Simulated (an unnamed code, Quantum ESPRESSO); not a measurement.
# NaBi (P4/mmm): electron–phonon coupling with Quantum ESPRESSO

Wanted: phonons, linewidths and couplings of NaBi (P4/mmm) from a second program. The first relaxation steps of the session are not shown, so no cell shown is the starting entry, unless a step says so.

Method: DFT PBEsol, scalar-relativistic, plane waves, PAW, in the first sound run; inputs show where later runs differ, in the unnamed code and Quantum ESPRESSO 7.5.

**1. The cell after earlier relaxation steps**

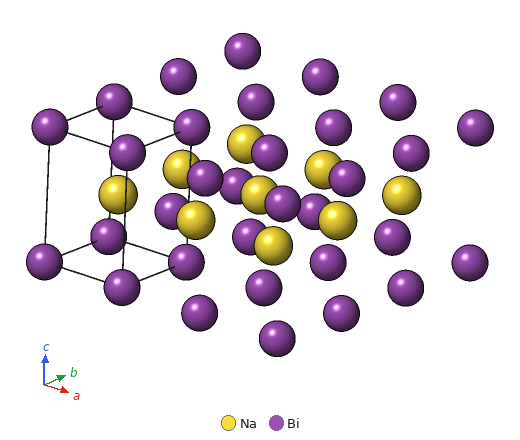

The cell as given, from a free direction (sodium yellow, bismuth purple). 3×3×1 cells are drawn. Some periodic images of atoms are drawn too.

Structure file:

```cif
data_structure
_symmetry_space_group_name_H-M 'P 1'
_symmetry_Int_Tables_number 1
_cell_length_a 3.3814
_cell_length_b 3.3814
_cell_length_c 4.8413
_cell_angle_alpha 90.000
_cell_angle_beta 90.000
_cell_angle_gamma 90.000
_cell_volume 55.36
loop_
_atom_site_label
_atom_site_type_symbol
_atom_site_fract_x
_atom_site_fract_y
_atom_site_fract_z
_atom_site_occupancy
Na1 Na 0.50000 0.50000 0.50000 1
Bi2 Bi 0.00000 0.00000 0.00000 1
```

**2. Tight relaxation**

Residual forces and stress shift phonon frequencies, so the cell is relaxed again, with tight thresholds and the mesh and smearing of this input. Earlier relaxation steps are not shown.

The input, input.yaml:

```yaml
crystal:
  lattice:
    - [3.3814033219, 0.0, 0.0]
    - [0.0, 3.3814033219, 0.0]
    - [0.0, 0.0, 4.8413209225]
  atoms:
    - { symbol: Na, position: [0.5, 0.5, 0.5] }
    - { symbol: Bi, position: [0.0, 0.0, 0.0] }
kpoints:
  mp_grid: { grid: [8, 8, 6] }
hamiltonian:
  xc: pbesol
scf:
  occupations: { method: methfessel_paxton, width: 0.2 }
output:
  forces: true
  stress: true
  eigenvalues: true
relax:
  adjacent_minimum: "off"
  f_tol: 0.001
  max_steps: 60
  cell: { stress_tol: 0.01 }
```

Launch:

```console
$ dft run input.yaml --threads 4 --pin off --max-ram 8192MiB --backend cpu --events-out ev --progress --plain --runs-dir out
```

Numbers of over 12 decimals in the logs are rounded to 6 here.

The log of the run:

```text
[the first part of the log is left out]
  E_xc         = -188.618872
  E_vxc        = -193.834330  (∫ρ·V_xc dr)
  E_paw        = -10763.123366  (= ΣΔE_a)
  E_vpaw       = -326.324941  (= ΣTr[D̂ρ^β])
  E_aug_tail   = -0.000495  (compensation charges beyond the density's cutoff)
  E_ewald      = -2040.118700
  E_core_change = 0.144446  (= ΣΔE_core)
  E_smearing   = -0.001347  (= −TS)
  E_closure    = 0.000000  (closes the sum)
  Σ components = -13718.519486   (vs F -13718.519486, Δ=0.00e0)
--- Forces (eV/Å), atoms counted from 1 ---
  atom   1  Na    -0.00000000    -0.00000000     0.00000000
  atom   2  Bi    -0.00000000     0.00000000     0.00000000
  max |Σ_I F_I| component: 7.10e-30 eV/Å
--- Stress (GPa, compression-positive) ---
       -0.006253       0.000000       0.000000
        0.000000      -0.006253       0.000000
        0.000000       0.000000      -0.008881
  P = ⅓ Tr σ = -0.0071 GPa (-0.071 kbar)
--- Band table (eV; the first three rows and the last of 60) ---
  k-point 0: bands = ["-44.3350", "-16.4161", "-16.4051", "-16.4051", "-14.7863", "-14.5837", "-14.5679", "-14.5230", "-14.5230", "-4.1704", "5.8063", "8.3049", "10.8782", "10.8782", "14.1655", "14.6693"]
  k-point 1: bands = ["-44.3350", "-16.4169", "-16.4053", "-16.4053", "-14.7863", "-14.5827", "-14.5679", "-14.5229", "-14.5229", "-4.1242", "4.9394", "9.6404", "10.9201", "10.9201", "14.2660", "14.8130"]
  k-point 2: bands = ["-44.3350", "-16.4186", "-16.4057", "-16.4057", "-14.7862", "-14.5806", "-14.5679", "-14.5226", "-14.5226", "-4.0273", "3.9411", "11.0077", "11.0077", "12.0318", "14.4902", "15.2442"]
  k-point 59: bands = ["-44.3298", "-16.4543", "-16.4543", "-16.4067", "-14.6961", "-14.5811", "-14.5811", "-14.4753", "-14.4635", "-0.8413", "5.4649", "5.4649", "7.6556", "10.8732", "11.4219", "11.4219"]
--- Relaxed structure (1 steps of the walk, 1 accepted, 1 SCFs on fresh bases) ---
  F+E_penalty+E_count = -13718.51948571 eV   max|allowed force component| = 3.155e-30 eV/Å   (the final SCF, on the basis selected at the relaxed cell)
  cell:  # Å, volume = 55.3551 Å³
    - [3.3814033219, 0.0, 0.0]
    - [0.0, 3.3814033219, 0.0]
    - [0.0, 0.0, 4.8413209225]
  atoms:
    - { symbol: Na, position: [0.5, 0.5, 0.5] }
    - { symbol: Bi, position: [0.0, 0.0, 0.0] }
```

Run time: 2.1 s. Hardware: 4 threads of Arm Neoverse V1, shared host; peak memory 0.38 GiB; 7.4 s of CPU time.

Little changed from the start: no atom moved by 0.005 Å and no cell edge by 0.1 %.

This step gave:

| Quantity | Value |
| --- | --- |
| pressure | -0.007129 GPa |
| volume per atom | 27.68 Å³ |
| metallic on mesh | yes |
| gap on the k-mesh | 0 eV |

The largest force is now zero by symmetry and the largest stress component 0.0089 GPa, small enough for phonons.

**3. Matrix elements on the k mesh: PseudoDojo files, cutoff 1197.3 eV, Fermi–Dirac smearing of 0.1 eV**

The exported deformation potentials allow the same Gaussian double-delta sums that other programs print.

This step: DFT PBEsol, scalar-relativistic, plane waves, PseudoDojo norm-conserving pseudopotentials (unnamed code).

The input, input.yaml:

```yaml
crystal:
  lattice:
    - [3.3814033219, 0.0, 0.0]
    - [0.0, 3.3814033219, 0.0]
    - [0.0, 0.0, 4.8413209225]
  atoms:
    - { symbol: Na, position: [0.5, 0.5, 0.5] }
    - { symbol: Bi, position: [0.0, 0.0, 0.0] }
kpoints:
  mp_grid: { grid: [6, 6, 5] }
hamiltonian:
  xc: pbesol
  pseudopotentials: { kind: nc, accuracy: standard }
scf:
  occupations: { method: fermi_dirac, width: 0.1 }
  n_extra_bands: 14
output:
  eigenvalues: true
basis:
  ecutwfc: 1197.301
phonons:
  method: dfpt
  qmesh: [1, 1, 1]
  temperatures: { t_max: 1000, t_step: 50 }
  qpath:
    path:
      - [[0.0, 0.0, 0.0], [0.0, 0.5, 0.0], [0.5, 0.5, 0.0], [0.0, 0.0, 0.0], [0.0, 0.0, 0.5], [0.0, 0.5, 0.5], [0.5, 0.5, 0.5], [0.0, 0.0, 0.5]]
      - [[0.0, 0.5, 0.0], [0.0, 0.5, 0.5]]
      - [[0.5, 0.5, 0.0], [0.5, 0.5, 0.5]]
    npoints: 10
  electron_phonon_deformation_potentials: { window_half_width: 2.5 }
```

The log of the run:

```text
[...]
zone centre: on kpoints.mp_grid the ground state, and the responses unless they are solved on pairs of k-points, stand on 48 of the mesh's 180 k-points, reduced under 8 symmetry operations, with k and −k counted as one. Each operation leaves every solved displacement unchanged or reverses it
[...]
Crystal: 2 atoms, lattice volume = 55.355 Å³
Basis set: ecut = 1197.301 eV, 5247 PW (Γ), exchange–correlation on 80×80×120 points (8 copies of the dense FFT grid, shifted against one another)
Bands: 26, of which v1, the nominal top of the filled ones, is band 12 counted from 1 (11 counted from 0)
Symmetry: 16 space group operations
k-points: 48 of 180 (irreducible under 8 space group operations)
[...]
SCF iter   1: F=—  HF=-3465.849467 eV  |F-HF|=—  |Δ(HF+E_count)|=         —  Δρ=5.32e-2  dr2=1.90e0  ethr=3.10e-3  ⟨swp⟩=5.3  Hψ=5874  notcnv=0  defer=187
[...]
SCF iter   9: F=-3465.006023 eV  HF=-3465.006023 eV  |F-HF|=2.27e-12  |Δ(HF+E_count)|=  6.37e-12  Δρ=3.48e-8  dr2=4.92e-13  ethr=1.00e-12  ⟨swp⟩=14.3  Hψ=8231  notcnv=0
SCF 1 converged in 9 iterations: F = -3465.006023 eV  dr2 = 4.92e-13
k-points: 30 of 180
[...]
iter 1 solved again at ethr=9.74e-9 eV; its pass at ethr=3.10e-3 eV (dr2=2.34e-6 eV) is discarded
SCF iter   1: F=—  HF=-3465.006022 eV  |F-HF|=—  |Δ(HF+E_count)|=         —  Δρ=1.94e-7  dr2=1.82e-11  ethr=9.74e-9  ⟨swp⟩=5.1  Hψ=6377  notcnv=0
eigensolver tolerance schedule: the retry pair's looser diagonalisation over-reported the residual by 128184.58 of it (diagonalisation noise at 0.67 of the residual, at the tolerance the schedule requests for it); recorded, not acted on — ethr = c·dr2/N_el stays at c = 1.0e-1
[...]
SCF iter   2: F=-3465.006023 eV  HF=-3465.006023 eV  |F-HF|=1.36e-12  |Δ(HF+E_count)|=   8.07e-7  Δρ=8.83e-8  dr2=2.41e-12  ethr=1.00e-12  ⟨swp⟩=5.8  Hψ=4475  notcnv=0
SCF 2 converged in 2 iterations: F = -3465.006023 eV  dr2 = 2.41e-12
phonons: the bands overlap, so this run is a metal and interpolates without the dipole-dipole term. If the crystal is really an insulator or semiconductor, its LO-TO splitting is missing
DFPT response loops at Γ: preconditioner auto → Kerker (q_TF=auto, 2.374 Å⁻¹) (partly filled bands, converged f_vac=0.000); β = 1.00, the filter's whole step (`scf.mixing.beta` (0.50) is not read by the response loops under this deck's `scf.mixing.preconditioner`; to damp them name `kerker` or `kerker_dos`, under which they read `scf.mixing.beta`, and type it under 1.00, their step now; both keys bind the ground state too); Broyden in place of MSR1
NSCF: frozen V_eff on 30 k-points
[...]
SCF converged after 9 iterations
Free energy (F): -3465.006023 eV
[...]
Internal energy: -3464.975545 eV  (E = F + TS)
E sigma→0 (E₀):  -3464.990784 eV
Entropy (-TS):   -0.030478 eV (-15.239 meV/atom)
Fermi energy:    8.095080 eV
[...]
--- Band table (eV; the first three rows and the last of 48) ---
  k-point 0: bands = [... 8 lower, -14.5140, -4.1578, 5.8733, 8.3985, 10.8918, 10.8918, 14.1791, 14.7261, ... 10 higher]
  k-point 1: bands = [... 8 lower, -14.5138, -4.0947, 4.7844, 10.1617, 10.9487, 10.9487, 14.3183, 14.9325, ... 10 higher]
  k-point 2: bands = [... 8 lower, -14.5134, -3.9865, 3.7875, 11.0460, 11.0460, 13.1053, 14.5596, 15.5448, ... 10 higher]
  k-point 47: bands = [... 8 lower, -14.4483, -0.8507, 5.4507, 5.4507, 7.8796, 10.7995, 11.6431, 11.6431, ... 10 higher]
--- Phonons (Γ-DFPT): 4 representative perturbations + reference, on 48 of 180 k-points (Σ response iterations 39) ---
  k mesh reduced under 8 symmetry operations, with k and −k counted as one. Each operation leaves every solved displacement unchanged or reverses it
  ASR residual: 2.263e-2 → 0.000e0 eV/Å²; symmetrization residual: 5.011e-6 eV/Å²
  ASR residual per site (eV/Å²): 2.26e-2 5.62e-5
  Γ frequencies (cm⁻¹): 0.00 0.00 0.00 101.43 101.43 166.29
--- Phonons (arbitrary-q DFPT): 1 irreducible q on the 1×1×1 mesh ---
  q = [0.0000, 0.0000, 0.0000] (star 1, of the zone-centre solve; hermiticity 4.72e-6, symmetrization 1.01e-14): -0.00 -0.00 0.00 101.43 101.43 166.29
  sum rule: each row above includes the acoustic sum rule's correction from the zone centre's row sums; it moved no ω² by more than (16.36 cm⁻¹)²
  mesh force constants: q→R imaginary residual 0.00e0; ASR residual 2.263e-2 → 0.000e0 eV/Å²; symmetrization residual 2.220e-16 eV/Å²
  interpolated dispersion: 93 rows × 6 modes
  density of states and harmonic sums: on the 18×18×13 q-mesh, interpolated from the force constants of a 1×1×1 supercell (no non-analytic term)
  largest difference from the sums on the solved wave vectors: F 7.90e-1 eV, S 1.05e-3 and C_V 2.58e-4 eV/K
  zero-point energy: 0.028518 eV/cell   skipped modes (ω ≤ 0): 3   left out of the sums: 1.19e-4 of the cell's modes: C_V's classical limit lies that fraction below 3 k_B per atom; for a crystal, a wire or a layer, F and S can be off by more, and a phonons.interpolated_qmesh denser along its periods is the remedy for the sampling
Electron–phonon deformation potentials of 1 wavevector written to <dir>
```

Elapsed: 53 s, on 4 threads; peak memory 1.5 GiB; 3.4 min of CPU time.

Allen's double-delta sum on the run's k mesh, delta = exp(-(x/sigma)^2)/(sigma sqrt(pi)); at the zone centre the sum is no linewidth. Double-delta sums:

```tsv
q1	q2	q3	star	mode	omega (meV)	lambda_q, sigma 0.05 eV	lambda_q, sigma 0.1 eV	lambda_q, sigma 0.2 eV	lambda_q, sigma 0.3 eV	lambda_q, sigma 0.4 eV	half width at sigma 0.2 (meV)	<D²> at sigma 0.2 ((eV/Å)²)	nesting at sigma 0.2 (1/eV²)
0	0	0	1	1	-2.79e-7	-	-	-	-	-	1.52e-5	2.52e-4	1.062
0	0	0	1	2	-1.96e-7	-	-	-	-	-	1.52e-5	2.52e-4	1.062
0	0	0	1	3	2.08e-7	-	-	-	-	-	1.52e-5	2.52e-4	1.062
0	0	0	1	4	12.58	4.53e-30	6.66e-11	1.09e-4	0.001046	0.001911	2.77e-5	4.61e-4	1.062
0	0	0	1	5	12.58	4.53e-30	6.66e-11	1.09e-4	0.001046	0.001911	2.77e-5	4.61e-4	1.062
0	0	0	1	6	20.62	8.50e-30	4.16e-30	3.87e-19	2.80e-10	2.97e-7	2.64e-19	4.40e-18	1.062
```

(Part 1 of 2 ends here.)

[Logs are printed without paths, hosts, clocks, repeated set-up lines and the standing remarks that a program may print on its own settings, such as how far it seeks lower states.]

[Hosts, paths, dates, database ids (printed as entryN), source tags and the programs' standing remarks are cut or masked in the printed files.]
